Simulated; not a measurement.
**AsF₃GaH₃: single points with varied inputs**

Aim: run AsF₃GaH₃ under a spread of inputs, and see what each costs and gives.

Program: an electronic-structure code, Gaussian basis. Level of theory: the settings change from run to run. These are calculated values, not measurements.

## Step 1: The molecule

The structure was relaxed beforehand with PBE0-D4 in a triple-zeta def2 set.

8 atoms, charge 0, spin multiplicity 1.

Atoms are counted from 1 here; the program's logs count them from 0.

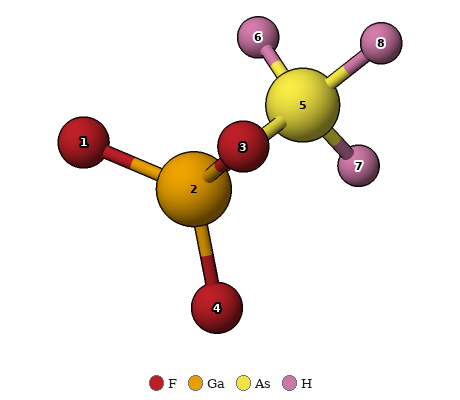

The geometry (fluorine red, gallium amber, arsenic yellow, hydrogen pink); atoms are numbered from 1 in the order of the file.

## Step 2: B97/def2-mTZVPP

Set apart from the defaults: multiplicity 3.

The input, in.yaml:

```yaml
crystal:
  periodic: [false, false, false]
  atoms:
    - {symbol: F, position_ang: [-0.086591, -1.747487, 1.722947]}
    - {symbol: Ga, position_ang: [0.746680, -1.216795, 0.275635]}
    - {symbol: F, position_ang: [2.353606, -0.547723, 0.478321]}
    - {symbol: F, position_ang: [0.430371, -2.106013, -1.200948]}
    - {symbol: As, position_ang: [-0.568209, 0.945773, -0.228250]}
    - {symbol: H, position_ang: [-1.672392, 1.340484, 0.710006]}
    - {symbol: H, position_ang: [-1.304068, 1.035336, -1.534291]}
    - {symbol: H, position_ang: [0.192804, 2.239425, -0.279220]}
basis:
  gaussian: {orbitals: def2-mTZVPP}
magnetization: {spin_polarized: true, initial_magnetization: 2}
hamiltonian: {xc: {name: B97}}
output: {forces: true}
```

On the command line:

```bash
$ dft run in.yaml --threads 4 --pin off --events-out ev --progress --plain --max-ram 10444MiB
```

Standard output:

```text
Functional definition: B97
  name "B97"
  cite "Becke, J. Chem. Phys. 107, 8554 (1997) doi:10.1063/1.475007"
  parameter cx = 0.1943
  parameter cx0 = 0.8094
  parameter cx1 = 0.5073
  parameter cx2 = 0.7481
  parameter css0 = 0.1737
  parameter css1 = 2.3487
  parameter css2 = -2.4868
  parameter cos0 = 0.9454
  parameter cos1 = 0.7471
  parameter cos2 = -4.5961
  exchange = spin_sum(e_x_unif_s*poly(b97_u_x, cx0, cx1, cx2)) + cx*exact_x
  correlation = spin_sum(e_c_pw_same_spin*poly(b97_u_same, css0, css1, css2))
      + integral(e_c_pw_opposite_spin*poly(b97_u_opposite, cos0, cos1, cos2))
1480 factors; integrals over basis functions are off by at most 8.6e-4 eV
mean field evaluation 1: about -121400.9334 eV, gradient 5.3e1 eV
mean field evaluation 2: about -121248.4537 eV, gradient 1.9e2 eV
mean field evaluation 4: about -121406.4881 eV, gradient 2.7e1 eV
mean field evaluation 8: about -121410.7395 eV, gradient 7.0e-1 eV
mean field evaluation 16: about -121410.7844 eV, gradient 5.7e-2 eV
mean field evaluation 32: about -121410.7901 eV, gradient 7.9e-4 eV
mean field evaluation 64: about -121410.7897 eV, gradient 1.9e-2 eV
mean field evaluation 96: about -121410.7563 eV, gradient 3.8e-1 eV
mean field -121410.79010722 eV, -4461.7642412512 hartree, gradient 9.0e-9 eV, S^2 2.005021; 6 other end points of the search recorded, 0 dependent functions left out
the calculation of the forces begins
reference -121410.79014164 eV, -4461.7642425159 hartree; 48, 46 occupied and 111, 113 virtual orbitals, 1480 factors
Total energy: -121410.79014164 eV, -4461.7642425159 hartree
Atom 0 at    -0.086591    -1.747487     1.722947 Å, force    -0.104983     0.012753     0.268368 eV/Å
Atom 1 at     0.746680    -1.216795     0.275635 Å, force     0.395390    -0.425825    -0.341797 eV/Å
Atom 2 at     2.353606    -0.547723     0.478321 Å, force     0.387698     0.219015     0.282587 eV/Å
Atom 3 at     0.430371    -2.106013    -1.200948 Å, force    -0.268706    -0.096339    -0.268268 eV/Å
Atom 4 at    -0.568209     0.945773    -0.228250 Å, force     0.186171    -1.243761    -2.620798 eV/Å
Atom 5 at    -1.672392     1.340484     0.710006 Å, force    -1.517578     1.243496     1.851921 eV/Å
Atom 6 at    -1.304068     1.035336    -1.534291 Å, force     0.163246    -0.820235    -0.020766 eV/Å
Atom 7 at     0.192804     2.239425    -0.279220 Å, force     0.758761     1.110897     0.848752 eV/Å
Dipole moment:    -0.437462     0.707244    -0.154114 e Å
```

Wall time 2.7 min (4 threads of Arm Neoverse V1, shared host); peak memory 0.99 GiB.

Largest force 2.907 eV/Å, dipole 4.06 D, ⟨S²⟩ 2.005.

## Step 3: RPA/def2-SVP

Options: multiplicity 3, correlated electrons set to outside_noble_gas.

Edit in.yaml of step 2 so:

```diff
@@ -12,5 +12,5 @@
 basis:
-  gaussian: {orbitals: def2-mTZVPP}
+  gaussian: {orbitals: def2-SVP}
 magnetization: {spin_polarized: true, initial_magnetization: 2}
-hamiltonian: {xc: {name: B97}}
-output: {forces: true}
+hamiltonian: {xc: {name: HF}}
+correlation: {method: rpa, electrons: outside_noble_gas}
```

The command is unchanged.

Standard output:

```text
Functional definition: HF
  name "HF"
  cite "Fock, Z. Phys. 61, 126 (1930) doi:10.1007/BF01340294"
  parent pbe
  exchange = exact_x
  correlation = 0
1166 factors; integrals over basis functions are off by at most 1.2e-3 eV
mean field evaluation 1: about -121262.4088 eV, gradient 3.7e1 eV
mean field evaluation 2: about -121262.4357 eV, gradient 3.7e1 eV
mean field evaluation 4: about -121268.9560 eV, gradient 3.2e0 eV
mean field evaluation 8: about -121269.3805 eV, gradient 7.5e-1 eV
mean field evaluation 16: about -121269.4099 eV, gradient 5.0e-2 eV
mean field evaluation 32: about -121270.7956 eV, gradient 4.1e-1 eV
mean field evaluation 64: about -121270.6590 eV, gradient 2.0e0 eV
mean field evaluation 96: about -121270.6343 eV, gradient 3.1e0 eV
mean field evaluation 128: about -121270.8121 eV, gradient 2.0e-1 eV
mean field evaluation 160: about -121269.4103 eV, gradient 5.6e-4 eV
mean field -121270.81921127 eV, -4456.6204057007 hartree, gradient 3.7e-6 eV, S^2 2.017635; 9 other end points of the search recorded, 0 dependent functions left out
31 core orbitals not correlated, not the lowest: weight in the atoms' cores, before any rotation towards them, 0.923 or more for the frozen orbitals, at most 0.072 for the correlated occupied ones
reference -121270.81921127 eV, -4456.6204057007 hartree; 17, 15 occupied and 73, 75 virtual orbitals, 1166 factors
Total energy: -121293.45937240 eV, -4457.4524162760 hartree
```

Wall time 19 s (4 threads of Arm Neoverse V1, shared host); peak memory 0.63 GiB.

⟨S²⟩ 2.018.

## Step 4: B3LYP5/cc-pVTZ

Edit in.yaml of step 3 so:

```diff
@@ -12,5 +12,4 @@
 basis:
-  gaussian: {orbitals: def2-SVP}
-magnetization: {spin_polarized: true, initial_magnetization: 2}
-hamiltonian: {xc: {name: HF}}
-correlation: {method: rpa, electrons: outside_noble_gas}
+  gaussian: {orbitals: cc-pVTZ}
+hamiltonian: {xc: {name: B3LYP5}}
+output: {forces: true}
```

The command is unchanged.

Standard output:

```text
Functional definition: B3LYP5
  name "B3LYP5"
  cite "Stephens, Devlin, Chabalowski & Frisch, J. Phys. Chem. 98, 11623 (1994) doi:10.1021/j100096a001"
  cite "Becke, Phys. Rev. A 38, 3098 (1988) doi:10.1103/PhysRevA.38.3098"
  cite "Lee, Yang & Parr, Phys. Rev. B 37, 785 (1988) doi:10.1103/PhysRevB.37.785"
  cite "Vosko, Wilk & Nusair, Can. J. Phys. 58, 1200 (1980) doi:10.1139/p80-159"
  parameter a0 = 0.2
  parameter ax = 0.72
  parameter ac = 0.81
  exchange = (1 - a0 - ax)*slater_x + ax*b88_x + a0*exact_x
  correlation = (1 - ac)*vwn5_c + ac*lyp_c
1418 factors; their error is unknown
mean field evaluation 1: about -121412.8166 eV, gradient 7.1e1 eV
mean field evaluation 2: about -121391.7155 eV, gradient 1.4e2 eV
mean field evaluation 4: about -121419.7900 eV, gradient 1.8e0 eV
mean field evaluation 8: about -121419.7989 eV, gradient 1.9e-2 eV
mean field evaluation 16: about -121420.2835 eV, gradient 4.1e-5 eV
mean field -121420.28348490 eV, -4462.1131164459 hartree, gradient 4.1e-5 eV, S^2 0.000000; 0 other end points of the search recorded, 0 dependent functions left out
the calculation of the forces begins
reference -121420.28377542 eV, -4462.1131271224 hartree; 47, 47 occupied and 171, 171 virtual orbitals, 1418 factors
Total energy: -121420.28377542 eV, -4462.1131271224 hartree
Atom 0 at    -0.086591    -1.747487     1.722947 Å, force    -0.120204    -0.091022     0.221014 eV/Å
Atom 1 at     0.746680    -1.216795     0.275635 Å, force     0.030811    -0.052046     0.013879 eV/Å
Atom 2 at     2.353606    -0.547723     0.478321 Å, force     0.250407     0.089745     0.032592 eV/Å
Atom 3 at     0.430371    -2.106013    -1.200948 Å, force    -0.039725    -0.146163    -0.221200 eV/Å
Atom 4 at    -0.568209     0.945773    -0.228250 Å, force    -0.052315     0.086253    -0.020198 eV/Å
Atom 5 at    -1.672392     1.340484     0.710006 Å, force    -0.041966     0.032123     0.020106 eV/Å
Atom 6 at    -1.304068     1.035336    -1.534291 Å, force    -0.033506     0.024750    -0.039367 eV/Å
Atom 7 at     0.192804     2.239425    -0.279220 Å, force     0.006497     0.056360    -0.006825 eV/Å
Dipole moment:    -0.644690     1.059979    -0.246708 e Å
```

Run time: 4.8 s. Hardware: 4 threads of Arm Neoverse V1, shared host; peak memory 0.72 GiB.

Largest force 0.268 eV/Å, dipole 6.08 D.

## Step 5: RPBE/x2c-TZVPPall

Options: D4 dispersion, high accuracy.

Edit in.yaml of step 4 so:

```diff
@@ -12,4 +12,5 @@
 basis:
-  gaussian: {orbitals: cc-pVTZ}
-hamiltonian: {xc: {name: B3LYP5}}
+  gaussian: {orbitals: x2c-TZVPPall}
+hamiltonian: {xc: {name: RPBE}, dispersion: d4}
+accuracy: high
 output: {forces: true}
```

Launched as before.

Standard output:

```text
Functional definition: RPBE
  name "RPBE"
  cite "Hammer, Hansen & Nørskov, Phys. Rev. B 59, 7413 (1999) doi:10.1103/PhysRevB.59.7413"
  cite "Perdew, Burke & Ernzerhof, Phys. Rev. Lett. 77, 3865 (1996) doi:10.1103/PhysRevLett.77.3865"
  parameter kappa = 0.804
  parameter beta = 0.06672455060314922
  exchange = rpbe_x(kappa = kappa, mu = beta*pi^2/3)
  correlation = pbe_c(beta = beta)
3829 factors; integrals over basis functions are off by at most 2.0e-8 eV
mean field evaluation 1: about -122615.5172 eV, gradient 7.9e1 eV
mean field evaluation 2: about -122561.4768 eV, gradient 2.1e2 eV
mean field evaluation 4: about -122623.5618 eV, gradient 8.2e0 eV
mean field evaluation 8: about -122623.6294 eV, gradient 4.8e-1 eV
mean field evaluation 16: about -122623.6298 eV, gradient 4.9e-5 eV
mean field -122623.62977607 eV, -4506.3352769891 hartree, gradient 5.3e-8 eV, S^2 0.000000; 0 other end points of the search recorded, 0 dependent functions left out
the calculation of the forces begins
reference -122623.62978043 eV, -4506.3352771493 hartree; 47, 47 occupied and 184, 184 virtual orbitals, 3829 factors
Total energy: -122624.17229264 eV, -4506.3552141054 hartree
Relativity: scalar
Atom 0 at    -0.086591    -1.747487     1.722947 Å, force    -0.363752    -0.198737     0.600228 eV/Å
Atom 1 at     0.746680    -1.216795     0.275635 Å, force    -0.069143     0.112874    -0.024930 eV/Å
Atom 2 at     2.353606    -0.547723     0.478321 Å, force     0.659409     0.302959     0.079221 eV/Å
Atom 3 at     0.430371    -2.106013    -1.200948 Å, force    -0.145579    -0.349973    -0.623924 eV/Å
Atom 4 at    -0.568209     0.945773    -0.228250 Å, force     0.187619    -0.309266     0.073005 eV/Å
Atom 5 at    -1.672392     1.340484     0.710006 Å, force    -0.191084     0.119998     0.113407 eV/Å
Atom 6 at    -1.304068     1.035336    -1.534291 Å, force    -0.141427     0.078676    -0.194225 eV/Å
Atom 7 at     0.192804     2.239425    -0.279220 Å, force     0.063958     0.243469    -0.022781 eV/Å
Dipole moment:    -0.609672     1.002415    -0.233325 e Å
```

Wall time 15 s (4 threads of Arm Neoverse V1, shared host); peak memory 1.1 GiB.

Largest force 0.730 eV/Å, dipole 5.75 D.

## Step 6: revPBE/pcseg-2

Options: multiplicity 3, a grid of angular degree 47, finite nuclei, D3(BJ) dispersion.

Edit in.yaml of step 5 so:

```diff
@@ -12,5 +12,5 @@
 basis:
-  gaussian: {orbitals: x2c-TZVPPall}
-hamiltonian: {xc: {name: RPBE}, dispersion: d4}
-accuracy: high
+  gaussian: {orbitals: pcseg-2, final_grid: {core_spheres: 20, valence_spheres: 16, degree: 47}, nuclear_model: gaussian}
+magnetization: {spin_polarized: true, initial_magnetization: 2}
+hamiltonian: {xc: {name: revPBE}, dispersion: d3bj}
 output: {forces: true}
```

The command is unchanged.

Standard output:

```text
Functional definition: revPBE
  name "revPBE"
  cite "Zhang & Yang, Phys. Rev. Lett. 80, 890 (1998) doi:10.1103/PhysRevLett.80.890"
  cite "Perdew, Burke & Ernzerhof, Phys. Rev. Lett. 77, 3865 (1996) doi:10.1103/PhysRevLett.77.3865"
  parameter kappa = 1.245
  parameter beta = 0.06672455060314922
  exchange = pbe_x(kappa = kappa, mu = beta*pi^2/3)
  correlation = pbe_c(beta = beta)
1362 factors; their error is unknown
mean field evaluation 1: about -121400.1602 eV, gradient 5.6e1 eV
mean field evaluation 2: about -121040.5092 eV, gradient 2.5e2 eV
mean field evaluation 4: about -121395.4832 eV, gradient 5.0e1 eV
mean field evaluation 8: about -121410.2246 eV, gradient 6.3e0 eV
mean field evaluation 16: about -121410.4379 eV, gradient 1.4e-1 eV
mean field evaluation 32: about -121410.3931 eV, gradient 4.9e-3 eV
mean field evaluation 64: about -121410.3931 eV, gradient 4.4e-8 eV
mean field evaluation 96: about -121410.3779 eV, gradient 2.7e-1 eV
mean field evaluation 128: about -121408.2872 eV, gradient 2.1e0 eV
mean field evaluation 160: about -121410.3751 eV, gradient 9.7e-1 eV
mean field -121410.39313536 eV, -4461.7496528041 hartree, gradient 4.4e-8 eV, S^2 2.001768; 10 other end points of the search recorded, 0 dependent functions left out
the calculation of the forces begins
reference -121410.39321509 eV, -4461.7496557342 hartree; 48, 46 occupied and 170, 172 virtual orbitals, 1362 factors
Total energy: -121410.73192641 eV, -4461.7621031456 hartree
Atom 0 at    -0.086591    -1.747487     1.722947 Å, force    -1.096169    -0.645499     1.880891 eV/Å
Atom 1 at     0.746680    -1.216795     0.275635 Å, force     0.327453    -0.485214     0.029677 eV/Å
Atom 2 at     2.353606    -0.547723     0.478321 Å, force     2.182656     0.915208     0.326610 eV/Å
Atom 3 at     0.430371    -2.106013    -1.200948 Å, force    -0.455363    -1.275705    -2.037142 eV/Å
Atom 4 at    -0.568209     0.945773    -0.228250 Å, force    -0.495709     0.879469    -0.249267 eV/Å
Atom 5 at    -1.672392     1.340484     0.710006 Å, force    -1.059537     0.145911     1.064020 eV/Å
Atom 6 at    -1.304068     1.035336    -1.534291 Å, force    -0.297424    -0.294700    -0.963511 eV/Å
Atom 7 at     0.192804     2.239425    -0.279220 Å, force     0.894092     0.760531    -0.051277 eV/Å
Dipole moment:    -0.463923     0.774370    -0.199735 e Å
```

It took 68 s on 4 threads of Arm Neoverse V1, shared host; peak memory 0.81 GiB.

Largest force 2.446 eV/Å, dipole 4.44 D, ⟨S²⟩ 2.002.

(Part 1 of 2 ends here.)
